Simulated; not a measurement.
## GaP: 6 runs along one coordinate

System: GaP (C222₁, 4 atoms in the cell).
Method: DFT LDA, scalar-relativistic, plane waves, PAW, PAW set soft_1, no spin polarisation.

The 6 runs differ only in the geometry, by a strain of the cell at fixed fractional positions. Against run 4, the strain is εxx = −0.52 η, εyy = η and εzz = −0.52 η. The structure derives from an entry of the Crystallography Open Database.

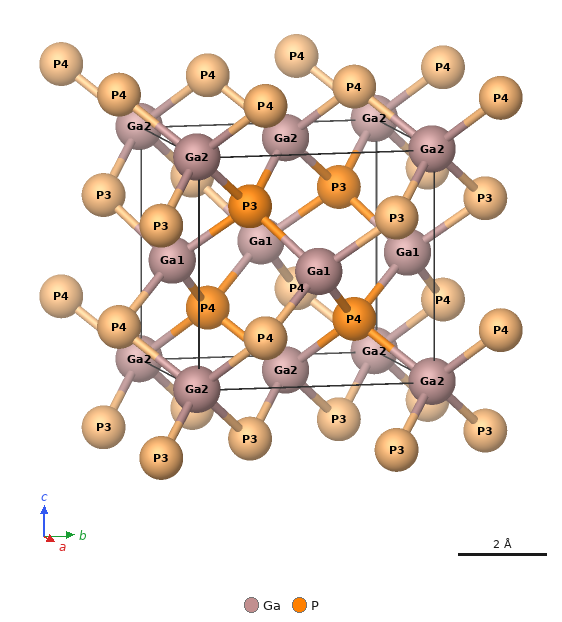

Figure 1. The structure of run 4 (ball-and-stick view of the cell 2 times as large as that of the calculation, set on its symmetry axes, seen slightly off an axis; neighbours outside the cell are drawn fainter; atoms are numbered from 1 in the order of the input).

## Input of run 4
```yaml
crystal:
  lattice:
    - [0.0, -2.7585156557, -2.664300741]
    - [0.0, 2.7585156557, -2.664300741]
    - [5.328601482, 0.0, 0.0]
  atoms:
    - { symbol: Ga, position: [0.5372258736, 0.5372258736, 0.5] }
    - { symbol: Ga, position: [-0.0372258736, -0.0372258736, 0.0] }
    - { symbol: P, position: [1.0286188959, 0.4713811041, 0.25] }
    - { symbol: P, position: [0.4713811041, 0.0286188959, 0.75] }
basis:
  ecutwfc: 420
kpoints:
  mp_grid: { grid: [8, 8, 6] }
hamiltonian:
  xc: lda
  pseudopotentials: { kind: paw, paw: { folder: soft_1 } }
scf:
  occupations: { method: gaussian, width: 0.05 }
output:
  forces: true
  stress: true
  eigenvalues: true
```

Command:
```bash
dft run input.yaml --threads 1 --pin off --max-ram 2048MiB --backend cpu --events-out ev --progress --plain --runs-dir out
```

Lattice vectors (Å) and fractional positions of run 4:
```
   0.000000   -2.758516   -2.664301
   0.000000    2.758516   -2.664301
   5.328601    0.000000    0.000000
Ga  0.537226  0.537226  0.500000
Ga -0.037226 -0.037226  0.000000
P   1.028619  0.471381  0.250000
P   0.471381  0.028619  0.750000
```

Run 5 differs from it as follows:
```diff
-    - [0.0, -2.7585156557, -2.664300741]
-    - [0.0, 2.7585156557, -2.664300741]
-    - [5.328601482, 0.0, 0.0]
+    - [0.0, -2.8215951694, -2.6327609842]
+    - [0.0, 2.8215951694, -2.6327609842]
+    - [5.2655219683, 0.0, 0.0]
```

## Results, with one run withheld

| run | strain parameter η (%) | free energy per atom, from the lowest run given (meV) | pressure (GPa) | gap on the mesh (eV) |
| --- | --- | --- | --- | --- |
| 1 | −9.1176 | 32.18 | −0.43 | 0.49 |
| 2 | −4.5539 | 3.76 | −0.67 | 1.09 |
| 3 | −2.2769 | 0.00 | −0.77 | 1.24 |
| 4 | 0.0000 | 4.18 | −0.83 | 1.10 |
| 5 | 2.2867 | ? | ? | ? |
| 6 | 4.5637 | 38.98 | −0.82 | 0.75 |

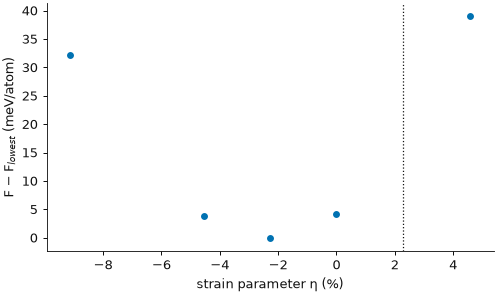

Figure 2. Free energy per atom of the runs given; the dotted line marks run 5.

What should run 5 give?

A cubic polynomial in the coordinate, fitted to the 5 runs given, misses them by at most 0.02 meV per atom. With x = η + 2.2769, it reads F = 0.019191 + 0.041867 x + 0.75996 x² + 0.0097284 x³ (meV per atom). At run 5 it gives 16.96 meV per atom, and the run itself gives 17.03. The fit has its minimum at η = −2.3045 %. The gap on the mesh lies between 0.49 eV (run 1) and 1.24 eV (run 3); run 5 has 0.93 eV. These are gaps of this functional on this mesh, which can miss the band edges; they aren't the measured gap.

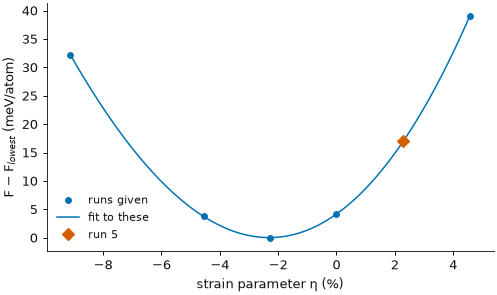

Figure 3. The fit and the withheld run.

## Output, shortened to warnings, some set-up lines, iterations and results (run 5)
```
Warning: [file] the record states the generating functional pbe (its physics header spells it `PBE`), which answers neither for hamiltonian.xc's functional nor for the lda family's — results may be inconsistent (PPs are generated against a specific XC)
Warning: [file] the record states the generating functional pbe (its physics header spells it `PBE`), which answers neither for hamiltonian.xc's functional nor for the lda family's — results may be inconsistent (PPs are generated against a specific XC)
Basis set: ecut = 420 eV, 1541 PW (Γ)
Symmetry: 4 space group operations
k-points: 84 of 384 (time reversal used)
Initial density: superposition of atomic densities (chi_scale 0.1, normalization cell, long waves kept (reshape's long-wave potential 0.00 eV rms))
[...]
SCF iter   1: F=—  HF=-8867.721025 eV  |F-HF|=—  |Δ(HF+E_count)|=         —  Δρ=4.42e-2  dr2=1.29e0  ethr=3.10e-3  ⟨swp⟩=7.1  Hψ=10014  notcnv=0
SCF iter   2: F=—  HF=-8867.442729 eV  |F-HF|=—  |Δ(HF+E_count)|=   2.78e-1  Δρ=2.51e-2  dr2=3.78e-1  ethr=3.10e-3  ⟨swp⟩=2.0  Hψ=2856  notcnv=0
SCF iter   3: F=—  HF=-8867.359709 eV  |F-HF|=—  |Δ(HF+E_count)|=   8.30e-2  Δρ=4.78e-3  dr2=1.79e-2  ethr=1.05e-3  ⟨swp⟩=3.0  Hψ=3702  notcnv=0
SCF iter   4: F=—  HF=-8867.342384 eV  |F-HF|=—  |Δ(HF+E_count)|=   1.73e-2  Δρ=2.00e-3  dr2=4.07e-3  ethr=4.97e-5  ⟨swp⟩=2.0  Hψ=3698  notcnv=0
SCF iter   5: F=—  HF=-8867.341336 eV  |F-HF|=—  |Δ(HF+E_count)|=   1.05e-3  Δρ=7.94e-4  dr2=4.88e-4  ethr=1.13e-5  ⟨swp⟩=2.0  Hψ=3536  notcnv=0
SCF iter   6: F=—  HF=-8867.341505 eV  |F-HF|=—  |Δ(HF+E_count)|=   1.69e-4  Δρ=1.03e-4  dr2=8.66e-6  ethr=1.36e-6  ⟨swp⟩=2.5  Hψ=3406  notcnv=0
SCF iter   7: F=—  HF=-8867.341503 eV  |F-HF|=—  |Δ(HF+E_count)|=   1.92e-6  Δρ=2.10e-5  dr2=1.70e-7  ethr=2.41e-8  ⟨swp⟩=2.4  Hψ=2805  notcnv=0
SCF iter   8: F=-8867.341503 eV  HF=-8867.341503 eV  |F-HF|=3.29e-9  |Δ(HF+E_count)|=   3.29e-7  Δρ=4.20e-6  dr2=1.18e-8  ethr=2.78e-10  ⟨swp⟩=6.8  Hψ=9212  notcnv=0
SCF 1 converged in 8 iterations: F = -8867.341503 eV  dr2 = 1.18e-8
SCF converged after 8 iterations
Free energy (F): -8867.341503 eV
Harris-Foulkes:  -8867.341503 eV  (|F-HF|=3.29e-9)
Internal energy: -8867.341503 eV  (E = F + TS)
E sigma→0 (E₀):  -8867.341503 eV
Fermi energy:    7.928012 eV
--- Per-component energies (eV) ---
  E_band       = -115.802335
  E_kinetic    = 363.365371
  E_local      = -3305.791946  (includes V_loc(G=0)·N_el)
  E_nonlocal   = -114.893717
  E_hartree    = 2007.613355
  E_xc         = -271.495837
  E_vxc        = -236.661115  (∫ρ·V_xc dr)
  E_paw        = -4889.794634  (= ΣΔE_a)
  E_vpaw       = -837.044058  (= ΣTr[D̂ρ^β])
  E_aug_tail   = -0.000445  (compensation charges beyond the density's cutoff)
  E_ewald      = -2660.035317
  E_core_change = 3.691666  (= ΣΔE_core)
  E_smearing   = -0.000000  (= −TS)
  E_closure    = -0.000000  (closes the sum)
  Σ components = -8867.341503   (vs F -8867.341503, Δ=0.00e0)
--- Forces (eV/Å), atoms counted from 1 ---
  atom   1  Ga     0.00000000     0.00000000     0.37605227
  atom   2  Ga     0.00000000    -0.00000000    -0.37605227
  atom   3  P      0.00000000     0.39496567     0.00000000
  atom   4  P      0.00000000    -0.39496567     0.00000000
  max |Σ_I F_I| component: 9.71e-17 eV/Å
--- Stress (GPa, compression-positive) ---
        1.247846       0.000000      -0.000000
        0.000000      -5.035258      -0.000000
       -0.000000      -0.000000       1.237757
  P = ⅓ Tr σ = -0.8499 GPa (-8.499 kbar)
```

The program warns: the PAW datasets were made with another functional.

Run times: 6 timed runs behind this (LDA single point; inputs of 4 atoms) needed 26 to 28 s of wall time each (median 27 s), on one thread of Arm Neoverse N1. The hosts were shared with other jobs. The program was a development build.
